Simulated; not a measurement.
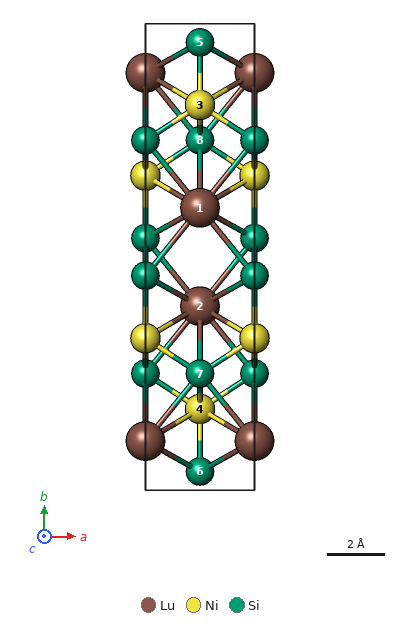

**Figure 1.** The input geometry (ball-and-stick view of the cell 2 times as large as that of the calculation, set on its symmetry axes, along the c axis; atoms are numbered from 1 in the order of the input). An atom can appear more than once, as a periodic image.

Single-point calculation, with input and output: LuNiSi2 (part 1 of 2)

LuNiSi2 (8 atoms in the cell), computed with DFT PBE, scalar-relativistic, plane waves, PAW, spin-polarised.

The structure derives from a Materials Project entry. Figures and captions count atoms from 1; the log counts them from 0 in places.

## The input
```yaml
crystal:
  lattice:
    - [1.93977733, -8.30010927, 0.0]
    - [1.93977733, 8.30010927, 0.0]
    - [0.0, 0.0, 3.86606717]
  atoms:
    - { symbol: Lu, position: [0.89457696, 0.10542304, 0.75] }
    - { symbol: Lu, position: [0.10542304, 0.89457696, 0.25] }
    - { symbol: Ni, position: [0.67422791, 0.32577209, 0.75], spin: 0.8 }
    - { symbol: Ni, position: [0.32577209, 0.67422791, 0.25], spin: 0.8 }
    - { symbol: Si, position: [0.54019335, 0.45980665, 0.75] }
    - { symbol: Si, position: [0.45980665, 0.54019335, 0.25] }
    - { symbol: Si, position: [0.25004309, 0.74995691, 0.75] }
    - { symbol: Si, position: [0.74995691, 0.25004309, 0.25] }
basis:
  ecutwfc: 420
kpoints:
  mp_grid: { grid: [6, 6, 6] }
hamiltonian:
  xc: pbe
scf:
  occupations: { method: gaussian, width: 0.1 }
  lower_state_search: "off"
output:
  forces: true
  stress: true
  eigenvalues: true
  populations: true
magnetization:
  spin_polarized: true
```

Run as:
```bash
dft run input.yaml --threads 8 --pin off --max-ram 14336MiB --backend cpu --events-out ev --progress --plain --runs-dir out
```

## What the program printed
```
basis.fft_grid_basis auto: the FFT boxes are laid along the combinations [[1, 1, 0], [0, 1, 0], [0, 0, 1]] of the cell's own vectors, 3.880, 8.524 and 3.866 Å long. The dense box has 27×60×27 points. Along the cell's own vectors, as sized, it would have 60×60×27, 2.22 times as many. Of the 8 symmetry operations that the crystal satisfies within crystal.symmetry.tolerance (time reversal apart; of a slab, those that keep its plane) the dense box along the cell's own vectors carries 8, and the one as laid loses 4 of those. basis.fft_grid_basis: typed keeps the cell's own vectors: state it where this run's energies or levels are differenced outside the engine with another run's, or held beside a run that keeps those vectors.
Lu: projections on atomic orbitals take those of the free atom [Kr 4d10] 4f14 5s2 5p6 5d1 6s2, of charge +0.00 (hamiltonian.pseudopotentials.projection_atoms); the dataset's partial waves leave at most 5.1e-5 of an orbital's norm unspanned inside its sphere
Engine: dft, x86_64-unknown-linux-gnu
Pseudopotentials: kind: paw
Pseudopotential: Lu, paw, valence charge 25, recommended cutoff 420 eV (normal), Lu.paw
Pseudopotential: Ni, paw, valence charge 18, recommended cutoff 420 eV (normal), Ni.paw
Pseudopotential: Si, paw, valence charge 4, recommended cutoff 420 eV (normal), Si.paw
Functional definition: PBE
  parameter kappa = 0.804
  parameter beta = 0.06672455060314922
  exchange = pbe_x(kappa = kappa, mu = beta*pi^2/3)
  correlation = pbe_c(beta = beta)
Crystal: 8 atoms, lattice volume = 124.490 Å³
Basis set: ecut = 420 eV, 2473 PW (Γ), FFT grids on a1+a2, a2, a3, exchange–correlation on 54×120×54 points (8 copies of the dense FFT grid, shifted against one another)
Bands: 63, of which v1, the nominal top of the filled ones, is band 51 counted from 1 (50 counted from 0)
Symmetry: 8 space group operations
Space group: Cmcm (ITA 63), of the structure as read, at distance tolerance 5.0e-5 Å
Magnetic group: BNS 63.457 (UNI 555), of the structure as read, at distance tolerance 5.0e-5 Å
k-points: 52 of 216
Non-local potential: Lu, projectors of the file, l = 0: 3, l = 1: 2, l = 2: 2, l = 3: 3
Non-local potential: Ni, projectors of the file, l = 0: 3, l = 1: 2, l = 2: 3, l = 3: 1
Non-local potential: Si, projectors of the file, l = 0: 2, l = 1: 2, l = 2: 2
PAW form: soft (Blöchl's): semilocal exchange-correlation on the pseudo side does not see the compensation charge
PAW one-centre angular grid: Lu, 590 points (default); XC on 64 Gauss nodes
PAW one-centre angular grid: Ni, 590 points (default); XC on 64 Gauss nodes
PAW one-centre angular grid: Si, 110 points (default); XC on 64 Gauss nodes
Initial density: superposition of atomic densities (chi_scale 0.1, normalization cell, long waves kept (reshape's long-wave potential 0.20 eV rms))
Starting moments: Σ|m| = 1.6 μB on 2 of 8 sites
Initial wavefunctions: pseudopotential atomic-orbital guess
Functional: x = pbe(κ = 0.804, μ = 0.2195149727645171), c = pbe(β = 0.06672455060314922)
SCF iter   1: F=—  HF=-43694.992542 eV  |F-HF|=—  |Δ(HF+E_count)|=         —  Δρ=7.74e-2 (↑7.74e-2 ↓2.68e-2)  dr2=1.23e1  dr2_m=9.84e-1  M=0.309 μB ∫|m|=0.685 μB  β_m=0.30  ethr=3.10e-3  ⟨swp⟩=7.8  Hψ=31283  notcnv=0  defer=1
preconditioner: auto → Kerker (q_TF=auto, 2.639 Å⁻¹)  [metal: Δε(μ)=0.010 eV  Ē_g=10.664 eV  σ=0.100 eV  W_gap=0.06  n_scr=44 (ndim 8)  ℏωp=30.1 eV  f_vac=0.000  D(μ)=2.54/eV (n_scr^D=14)]
spin=Collinear: Kerker preconditioning applied to the charge; magnetization (m = ρ↑ − ρ↓) channel mixes plain (no charge-response kernel on spin).
SCF iter   2: F=—  HF=-43694.439942 eV  |F-HF|=—  |Δ(HF+E_count)|=   5.53e-1  Δρ=5.99e-2 (↑1.48e-2 ↓5.99e-2)  dr2=5.72e0  dr2_m=9.24e-1  M=0.126 μB ∫|m|=0.397 μB  β_m=0.30  ethr=3.10e-3  ⟨swp⟩=3.9  Hψ=14716  notcnv=0  defer=557
SCF iter   3: F=—  HF=-43694.030945 eV  |F-HF|=—  |Δ(HF+E_count)|=   4.09e-1  Δρ=2.55e-2 (↑2.55e-2 ↓2.23e-2)  dr2=2.10e0  dr2_m=4.83e-1  M=0.123 μB ∫|m|=0.371 μB  β_m=0.30  ethr=3.10e-3  ⟨swp⟩=2.8  Hψ=10064  notcnv=0  defer=575
SCF iter   4: F=—  HF=-43693.753634 eV  |F-HF|=—  |Δ(HF+E_count)|=   2.77e-1  Δρ=1.81e-2 (↑1.81e-2 ↓1.47e-2)  dr2=3.91e-2  dr2_m=2.93e-1  M=0.106 μB ∫|m|=0.308 μB  β_m=0.30  ethr=2.06e-3  ⟨swp⟩=4.1  Hψ=13033  notcnv=0  defer=579
SCF iter   5: F=—  HF=-43693.738616 eV  |F-HF|=—  |Δ(HF+E_count)|=   1.50e-2  Δρ=1.60e-2 (↑1.01e-2 ↓1.60e-2)  dr2=5.90e-2  dr2_m=1.87e-1  M=0.081 μB ∫|m|=0.247 μB  β_m=0.30  ethr=3.83e-5  ⟨swp⟩=3.2  Hψ=17312  notcnv=0  defer=584
SCF iter   6: F=—  HF=-43693.747192 eV  |F-HF|=—  |Δ(HF+E_count)|=   8.58e-3  Δρ=1.31e-2 (↑1.31e-2 ↓6.74e-3)  dr2=5.50e-2  dr2_m=1.12e-1  M=0.068 μB ∫|m|=0.211 μB  β_m=0.30  ethr=3.83e-5  ⟨swp⟩=2.7  Hψ=11906  notcnv=0  defer=580
SCF iter   7: F=—  HF=-43693.750481 eV  |F-HF|=—  |Δ(HF+E_count)|=   3.29e-3  Δρ=1.01e-2 (↑1.01e-2 ↓5.64e-3)  dr2=2.64e-2  dr2_m=7.05e-2  M=0.053 μB ∫|m|=0.175 μB  β_m=0.30  ethr=3.83e-5  ⟨swp⟩=2.2  Hψ=11058  notcnv=0  defer=578
SCF iter   8: F=—  HF=-43693.752029 eV  |F-HF|=—  |Δ(HF+E_count)|=   1.55e-3  Δρ=7.01e-3 (↑7.01e-3 ↓5.64e-3)  dr2=3.94e-3  dr2_m=4.56e-2  M=0.042 μB ∫|m|=0.143 μB  β_m=0.30  ethr=2.59e-5  ⟨swp⟩=1.6  Hψ=6943  notcnv=0  defer=578
Mixer restart at iter 8: flushing history
spin-set hold released at iteration 8 (site moments contracting): the magnetisation degrees of freedom join the quasi-Newton model from the next iteration; the mixer history was flushed
SCF iter   9: F=—  HF=-43693.754553 eV  |F-HF|=—  |Δ(HF+E_count)|=   2.52e-3  Δρ=5.64e-3 (↑4.62e-3 ↓5.64e-3)  dr2=8.96e-4  dr2_m=2.99e-2  M=0.033 μB ∫|m|=0.116 μB  β_m=0.65  ethr=3.86e-6  ⟨swp⟩=2.1  Hψ=10069  notcnv=0  defer=578
SCF iter  10: F=—  HF=-43693.776310 eV  |F-HF|=—  |Δ(HF+E_count)|=   2.18e-2  Δρ=8.38e-3 (↑8.38e-3 ↓5.36e-3)  dr2=1.67e-1  dr2_m=2.62e-3  M=0.011 μB ∫|m|=0.043 μB  β_m=0.20  ethr=8.78e-7  ⟨swp⟩=3.5  Hψ=17377  notcnv=0  defer=578  recentre
SCF iter  11: F=—  HF=-43693.757728 eV  |F-HF|=—  |Δ(HF+E_count)|=   1.86e-2  Δρ=3.17e-3 (↑2.76e-3 ↓3.17e-3)  dr2=2.24e-4  dr2_m=1.00e-2  M=0.019 μB ∫|m|=0.071 μB  β_m=0.37  ethr=8.78e-7  ⟨swp⟩=3.3  Hψ=18263  notcnv=0  defer=572
SCF iter  12: F=—  HF=-43693.759411 eV  |F-HF|=—  |Δ(HF+E_count)|=   1.68e-3  Δρ=1.71e-4 (↑1.45e-4 ↓1.71e-4)  dr2=6.34e-5  dr2_m=1.08e-5  M=0.000 μB ∫|m|=0.008 μB  β_m=0.45  ethr=2.19e-7  ⟨swp⟩=2.9  Hψ=13644  notcnv=0  defer=572
SCF iter  13: F=—  HF=-43693.759416 eV  |F-HF|=—  |Δ(HF+E_count)|=   4.78e-6  Δρ=9.06e-5 (↑6.20e-5 ↓9.06e-5)  dr2=1.11e-5  dr2_m=4.22e-6  M=0.000 μB ∫|m|=0.005 μB  β_m=0.56  ethr=6.22e-8  ⟨swp⟩=2.0  Hψ=10301  notcnv=0  defer=572
SCF iter  14: F=—  HF=-43693.759423 eV  |F-HF|=—  |Δ(HF+E_count)|=   7.05e-6  Δρ=8.22e-5 (↑8.22e-5 ↓6.41e-5)  dr2=2.17e-5  dr2_m=4.59e-7  M=0.000 μB ∫|m|=0.002 μB  β_m=0.61  ethr=1.09e-8  ⟨swp⟩=2.1  Hψ=10999  notcnv=0  defer=572
SCF iter  15: F=—  HF=-43693.759425 eV  |F-HF|=—  |Δ(HF+E_count)|=   1.78e-6  Δρ=8.31e-5 (↑8.31e-5 ↓6.99e-5)  dr2=2.45e-5  dr2_m=1.46e-7  M=0.000 μB ∫|m|=0.001 μB  β_m=0.72  ethr=1.09e-8  ⟨swp⟩=2.2  Hψ=8883  notcnv=0  defer=572
SCF iter  16: F=—  HF=-43693.759423 eV  |F-HF|=—  |Δ(HF+E_count)|=   1.47e-6  Δρ=1.41e-5 (↑1.41e-5 ↓1.17e-5)  dr2=1.14e-6  dr2_m=1.16e-8  M=0.000 μB ∫|m|=0.000 μB  β_m=0.67  ethr=1.09e-8  ⟨swp⟩=2.0  Hψ=8630  notcnv=0  defer=572
iter 17 did not close the SCF: its close was put off for a magnetic moment that had not settled (scf_convergence_deferred on its scf_iter line)
SCF iter  17: F=-43693.759423 eV  HF=-43693.759423 eV  |F-HF|=3.38e-8  |Δ(HF+E_count)|=   5.84e-8  Δρ=1.66e-6 (↑1.66e-6 ↓1.38e-6)  dr2=3.58e-8  dr2_m=4.34e-10  M=0.000 μB ∫|m|=0.000 μB  β_m=0.71  ethr=9.80e-11  ⟨swp⟩=14.7  Hψ=47545  notcnv=0
iter 18 did not close the SCF: its close was put off for a magnetic moment that had not settled (scf_convergence_deferred on its scf_iter line)
SCF iter  18: F=-43693.759423 eV  HF=-43693.759423 eV  |F-HF|=4.25e-9  |Δ(HF+E_count)|=   5.81e-9  Δρ=1.53e-6 (↑8.09e-7 ↓1.53e-6)  dr2=6.15e-9  dr2_m=5.01e-10  M=-0.000 μB ∫|m|=0.000 μB  β_m=0.86  ethr=3.51e-11  ⟨swp⟩=3.2  Hψ=24293  notcnv=0
SCF iter  19: F=-43693.759423 eV  HF=-43693.759423 eV  |F-HF|=5.68e-10  |Δ(HF+E_count)|=   1.06e-9  Δρ=2.25e-7 (↑2.25e-7 ↓1.80e-7)  dr2=2.00e-10  dr2_m=3.10e-11  M=-0.000 μB ∫|m|=0.000 μB  ethr=6.03e-12  ⟨swp⟩=2.1  Hψ=22714  notcnv=0
WARN: the starting moments were not kept: the SCF closed with an absolute magnetisation of 1.4e-5 μB, where they sum to 1.6 μB in size (2 sites). That is at most 0.1 of that sum. Measured as dr2_m measures the in/out step, that magnetisation stands 3.2e-11 eV from none, at or under the dr2_threshold of 1.0e-7 eV: it is no larger than a step whose dr2_m would equal this threshold. The system may hold no moment; this SCF shows only that its start led to no more than that. To try another start: raise the starting moments (crystal.atoms[].spin, magnetization.per_species, magnetization.initial_magnetization, or on a non-collinear deck that types none of these the spinor_matrix: blocks that start its atoms; where the total moment is fixed, keep their sum and leave initial_magnetization as it is; typed ones take the place of any that the run laid by itself, positive ones on a crystal's lanthanoids without a Hubbard term where scf.initial_density.shell_occupations: [] is typed) or, if the notice of its spin-set hold's release reads "site moments contracting" or "site moments show no strong build", lengthen the hold (scf.mixing.spin_hold: { on: { confirm: 4 } }). Each may lead to a state that holds a moment. A second SCF, from the converged charge density, with the starting moments and any scf.initial_density.shell_occupations laid on it anew, would have followed, and was not run: the deck does not ask for one (magnetization.retry_lost_moments is false, the default). To let it run, set magnetization.retry_lost_moments: true and run the deck again, where that key's refused combinations let it; where memory then withholds it, that run's warning says so.
SCF 1 converged in 19 iterations: F = -43693.759423 eV  dr2 = 2.00e-10
  greatest PAW one-centre occupation: 1.000 electrons in one spin orbital (limit 2), on the Ni atom at site 3 (counted from 0), in its partial waves of l = 1
```

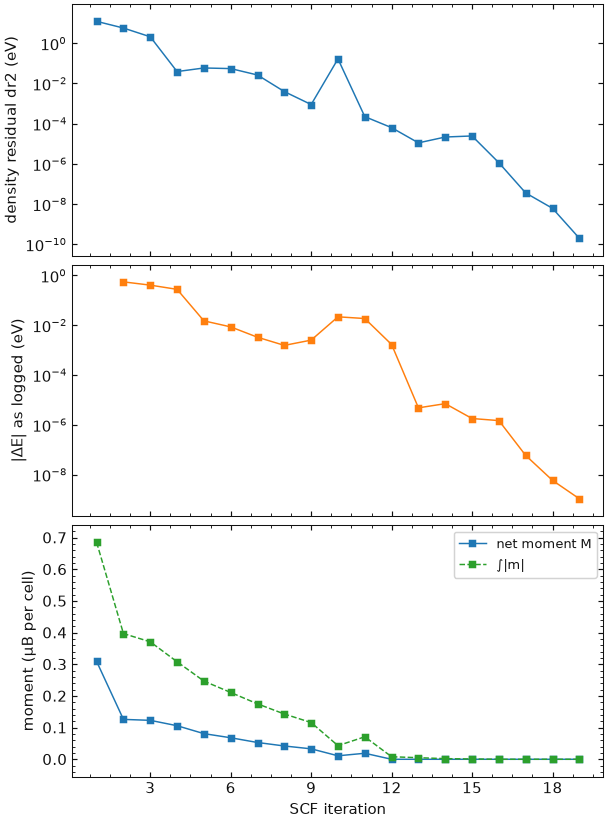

**Figure 2.** Convergence of the self-consistent field: density residual dr2, size of the energy change and magnetic moment against the SCF iteration. The residual comes down, with one marked jump up, by a factor of about 200, at step 10. The net moment goes from 0.3 to 0.0 μB per cell, and ∫|m| falls to zero.

Run time: the PBE single point behind this (8 atoms in its input) took 20 s of wall time on 8 threads of Intel Xeon Platinum 8259CL (Skylake/Cascade Lake), with a peak memory of 1.1 GiB. The host was shared, so the time is rough. The program was a development build.
